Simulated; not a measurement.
# Run report: PH3, geometry relaxation

- system: PH3
- method: RKS PBE0-D4/def2-TZVP

Figures and captions count atoms from 1; the log counts them from 0 in places.

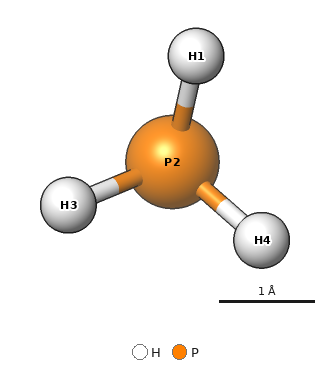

Figure 1. The input geometry (ball-and-stick view, seen on its broad side; atoms are numbered from 1 in the order of the input). Bond lengths as drawn: H–P 1.42 Å.

Input file
```yaml
crystal:
  periodic: [false, false, false]
  atoms:
    - {symbol: H, position_ang: [1.824657, -1.398612, 0.924197]}
    - {symbol: P, position_ang: [1.302456, -1.562598, -0.384089]}
    - {symbol: H, position_ang: [2.255940, -2.557340, -0.732539]}
    - {symbol: H, position_ang: [2.076738, -0.503341, -0.920006]}
basis:
  gaussian: {orbitals: def2-TZVP}
hamiltonian: {xc: pbe0, dispersion: d4}
relax: {f_tol: 0.005, max_steps: 200}
```

Command:
```bash
dft run in.yaml --threads 4 --pin off --events-out ev --progress --plain --max-ram 9574MiB
```

The program's output
```
Functional definition: PBE0
  name "PBE0"
  cite "Adamo & Barone, J. Chem. Phys. 110, 6158 (1999) doi:10.1063/1.478522"
  cite "Perdew, Burke & Ernzerhof, Phys. Rev. Lett. 77, 3865 (1996) doi:10.1103/PhysRevLett.77.3865"
  parent pbe
  parameter a = 0.25
  parameter kappa = 0.804
  parameter beta = 0.06672455060314922
  exchange = (1 - a)*pbe_x(kappa = kappa, mu = beta*pi^2/3) + a*exact_x
  correlation = pbe_c(beta = beta)
414 factors; their error is unknown
mean field evaluation 1: about -9333.5457 eV, gradient 1.1e1 eV
mean field evaluation 2: about -9333.7802 eV, gradient 8.0e0 eV
mean field evaluation 4: about -9333.9331 eV, gradient 2.2e-1 eV
mean field evaluation 8: about -9333.9413 eV, gradient 9.1e-4 eV
mean field -9333.94133731 eV, -343.0160173735 hartree, gradient 5.1e-5 eV, S^2 0.000000; 0 other end points of the search recorded, 0 dependent functions left out
the calculation of the forces begins
reference -9333.94135969 eV, -343.0160181959 hartree; 9, 9 occupied and 46, 46 virtual orbitals, 414 factors
relax step   1: F+E_penalty+E_count = -9333.96519086 eV  Δ(F+E_penalty+E_count) = +0.000e0 eV  max|allowed force component| = 7.871e-2 eV/Å  Δτ_max = 0.0000 Å  (20 SCF iters, accepted)
these checks for a lower state are left out or cut short: starts, cluster_reference, orbital_swaps, neighbouring_geometries, increment
414 factors; their error is unknown
mean field evaluation 16: about -9333.9418 eV, gradient 1.5e-5 eV
mean field -9333.94176231 eV, -343.0160329920 hartree, gradient 1.9e-5 eV, S^2 0.000000; 0 other end points of the search recorded, 0 dependent functions left out
the calculation of the forces begins
reference -9333.94178469 eV, -343.0160338146 hartree; 9, 9 occupied and 46, 46 virtual orbitals, 414 factors
relax step   2: F+E_penalty+E_count = -9333.96562532 eV  Δ(F+E_penalty+E_count) = -4.345e-4 eV  max|allowed force component| = 2.228e-2 eV/Å  Δτ_max = 0.0068 Å  (24 SCF iters, accepted)
these checks for a lower state are left out or cut short: starts, cluster_reference, orbital_swaps, neighbouring_geometries, increment
414 factors; their error is unknown
mean field -9333.94171285 eV, -343.0160311743 hartree, gradient 1.4e-5 eV, S^2 0.000000; 0 other end points of the search recorded, 0 dependent functions left out
the calculation of the forces begins
reference -9333.94173525 eV, -343.0160319974 hartree; 9, 9 occupied and 46, 46 virtual orbitals, 414 factors
relax step   3: F+E_penalty+E_count = -9333.96557849 eV  Δ(F+E_penalty+E_count) = +4.683e-5 eV  max|allowed force component| = 5.696e-2 eV/Å  Δτ_max = 0.0024 Å  (19 SCF iters, rejected (line search))
these checks for a lower state are left out or cut short: starts, cluster_reference, orbital_swaps, neighbouring_geometries, increment
414 factors; their error is unknown
mean field -9333.94179295 eV, -343.0160341180 hartree, gradient 6.2e-5 eV, S^2 0.000000; 0 other end points of the search recorded, 0 dependent functions left out
the calculation of the forces begins
reference -9333.94181534 eV, -343.0160349407 hartree; 9, 9 occupied and 46, 46 virtual orbitals, 414 factors
relax step   4: F+E_penalty+E_count = -9333.96565588 eV  Δ(F+E_penalty+E_count) = -3.056e-5 eV  max|allowed force component| = 5.253e-3 eV/Å  Δτ_max = 0.0011 Å  (16 SCF iters, accepted)
these checks for a lower state are left out or cut short: starts, cluster_reference, orbital_swaps, neighbouring_geometries, increment
414 factors; their error is unknown
mean field evaluation 32: about -9333.9418 eV, gradient 5.8e-6 eV
mean field -9333.94179686 eV, -343.0160342615 hartree, gradient 2.5e-5 eV, S^2 0.000000; 0 other end points of the search recorded, 0 dependent functions left out
the calculation of the forces begins
reference -9333.94181924 eV, -343.0160350842 hartree; 9, 9 occupied and 46, 46 virtual orbitals, 414 factors
relax step   5: F+E_penalty+E_count = -9333.96565933 eV  Δ(F+E_penalty+E_count) = -3.449e-6 eV  max|allowed force component| = 3.752e-4 eV/Å  Δτ_max = 0.0007 Å  (16 SCF iters, accepted)
```

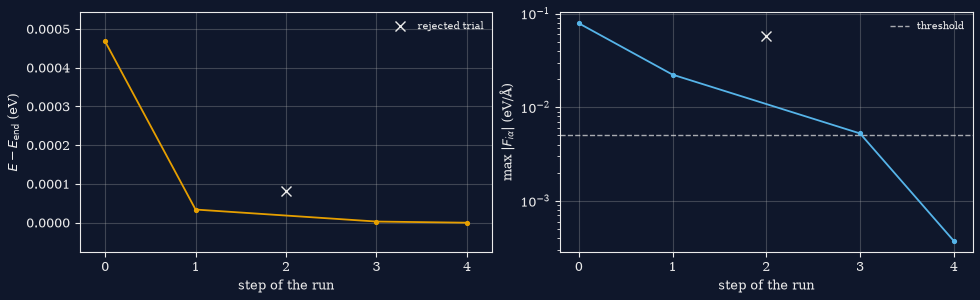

Figure 2. Progress of the relaxation, step by step (the first geometry is step 0 here and step 1 in the log). The energy falls by next to nothing (0.0 eV) in 4 geometry steps. The largest force component goes from 0.079 to 0.00038 eV/Å. The line search rejected the trial step at point 2 (counted from 0) and went back. The largest moves after the best rigid fit, 0.006 Å, are those of P2 and H3. Largest moves by element: P 0.006 Å, H 0.006 Å. (Atoms are counted from 1 in the order of the input.)

```
414 factors; their error is unknown
mean field -9333.94179686 eV, -343.0160342615 hartree, gradient 2.5e-5 eV, S^2 0.000000; 1 other end points of the search recorded, 0 dependent functions left out
the calculation of the forces begins
reference -9333.94181924 eV, -343.0160350842 hartree; 9, 9 occupied and 46, 46 virtual orbitals, 414 factors
Total energy: -9333.96568172 eV, -343.0169120140 hartree
Atom 0 at     1.826756    -1.398753     0.922212 Å, force    -0.000172    -0.000057    -0.000062 eV/Å
Atom 1 at     1.297111    -1.564441    -0.384614 Å, force     0.000019    -0.000027     0.000375 eV/Å
Atom 2 at     2.256566    -2.551864    -0.731298 Å, force     0.000045     0.000032    -0.000112 eV/Å
Atom 3 at     2.079358    -0.506834    -0.918736 Å, force     0.000108     0.000052    -0.000202 eV/Å
Dipole moment:     0.141978     0.014743     0.026620 e Å
```

Trajectory as extended XYZ (Å, eV, eV/Å), 5 frames, from step=1 to step=5
```
4
Properties=species:S:1:pos:R:3:forces:R:3 step=1 energy=-9333.96519
H     1.8247   -1.3986    0.9242    0.0313   0.0064   0.0160
P     1.3025   -1.5626   -0.3841   -0.0787  -0.0727  -0.0213
H     2.2559   -2.5573   -0.7325   -0.0038   0.0481   0.0129
H     2.0767   -0.5033   -0.9200    0.0513   0.0182  -0.0076
4
Properties=species:S:1:pos:R:3:forces:R:3 step=2 energy=-9333.96563
H     1.8269   -1.3986    0.9214    0.0031   0.0015   0.0160
P     1.2963   -1.5641   -0.3843   -0.0014  -0.0223  -0.0090
H     2.2570   -2.5507   -0.7314   -0.0089  -0.0013   0.0022
H     2.0796   -0.5085   -0.9181    0.0071   0.0220  -0.0092
4
Properties=species:S:1:pos:R:3:forces:R:3 step=3 energy=-9333.96558 accepted=F
H     1.8268   -1.3986    0.9232   -0.0117  -0.0035  -0.0270
P     1.2959   -1.5643   -0.3846    0.0570  -0.0051   0.0067
H     2.2573   -2.5526   -0.7319   -0.0290   0.0265   0.0104
H     2.0798   -0.5064   -0.9192   -0.0162  -0.0178   0.0099
4
Properties=species:S:1:pos:R:3:forces:R:3 step=4 energy=-9333.96566
H     1.8268   -1.3987    0.9220   -0.0004  -0.0001   0.0031
P     1.2967   -1.5644   -0.3845    0.0025  -0.0029  -0.0012
H     2.2567   -2.5513   -0.7314   -0.0021  -0.0022   0.0004
H     2.0795   -0.5074   -0.9185   -0.0001   0.0053  -0.0022
4
Properties=species:S:1:pos:R:3:forces:R:3 step=5 energy=-9333.96566
H     1.8268   -1.3988    0.9222   -0.0002  -0.0001  -0.0001
P     1.2971   -1.5644   -0.3846    0.0000   0.0000   0.0004
H     2.2566   -2.5519   -0.7313    0.0000   0.0000  -0.0001
H     2.0794   -0.5068   -0.9187    0.0001   0.0001  -0.0002
```

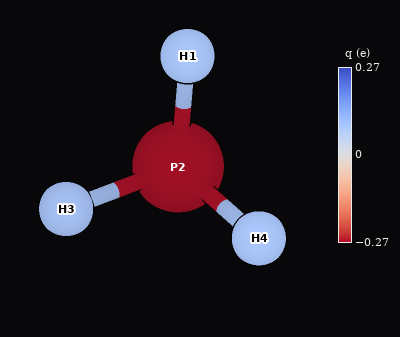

Figure 3. Mulliken charges, as the colour of each atom (ball-and-stick view, seen on its broad side; atoms are numbered from 1 in the order of the input; Mulliken charges depend strongly on the basis). By element: H +0.09 and P −0.26 e.

Summary

| quantity | value |
| --- | --- |
| outcome | converged |
| total energy | −9333.9657 eV |
| mean-field energy | −9333.9418 eV |
| dispersion energy | −0.0239 eV |
| SCF solution under orbital rotations | stable |
| largest force (length of the vector) at the end | under 0.001 eV/Å |
| dipole moment | 0.70 D |
| hardware | 4 threads of AMD EPYC, 31 GiB of memory available, shared host |
| wall time | 1.8 s (CPU time 5.3 s) |
| peak memory | 0.44 GiB |
